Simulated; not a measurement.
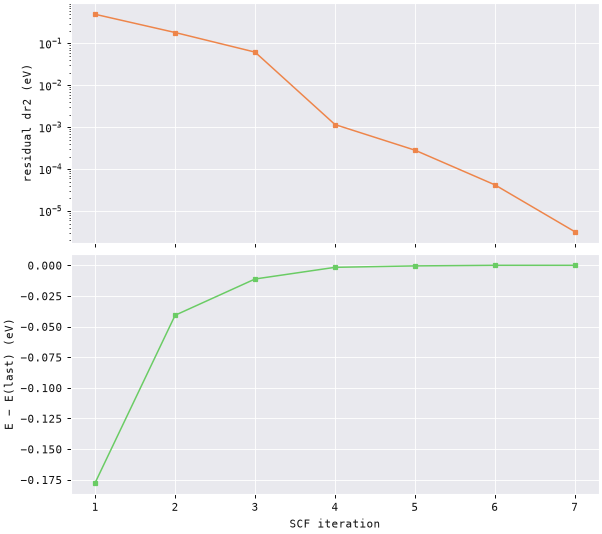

The plot shows the SCF iterations of a calculation: density residual dr2, Harris–Foulkes energy less its last value.

LaS (2 atoms in the cell), run with an electronic-structure code.

```
crystal:
  lattice:
    - [0.0, 2.921, 2.921]
    - [2.921, 0.0, 2.921]
    - [2.921, 2.921, 0.0]
  atoms:
    - { symbol: La, position: [0.0, 0.0, 0.0] }
    - { symbol: S, position: [0.5, 0.5, 0.5] }
  symmetry: { detect: false }
kpoints:
  mp_grid: { grid: [9, 9, 9] }
  band_path:
    path:
      - [0.0, 0.0, 0.0]
      - [0.5, 0.0, 0.5]
      - [0.625, 0.25, 0.625]
      - [0.375, 0.375, 0.75]
      - [0.0, 0.0, 0.0]
      - [0.5, 0.5, 0.5]
      - [0.5, 0.25, 0.75]
      - [0.5, 0.0, 0.5]
    npoints: 5
scf:
  occupations: { method: methfessel_paxton, width: 0.3 }
hamiltonian:
  xc: lda
  pseudopotentials: { kind: all_electron, lapw: { basis_error: 0.0005 } }
output:
  forces: true
  stress: true
  eigenvalues: true
```

Launched with:
```bash
dft run input.yaml --threads 1 --pin off --max-ram 2048MiB --backend cpu --events-out ev --progress --plain --runs-dir out
```

Did the calculation converge?

Answer. It did not finish: the time limit cut it off after 7 iterations. The residual is still falling at the last step (down to 3 × 10⁻⁶). From the first spectrum the program read the system as a metal and chose the Kerker preconditioner.

What is the residual at the start and at the end?

Answer. It starts near 0.5 and ends near 3 × 10⁻⁶ eV.

Timing: the run behind this (2 atoms in its input) was stopped at its time limit after 2.2 min of wall time on one thread of Arm Neoverse V1, with a peak memory of 0.78 GiB. The host was shared, so the time is rough. The program was a development build.
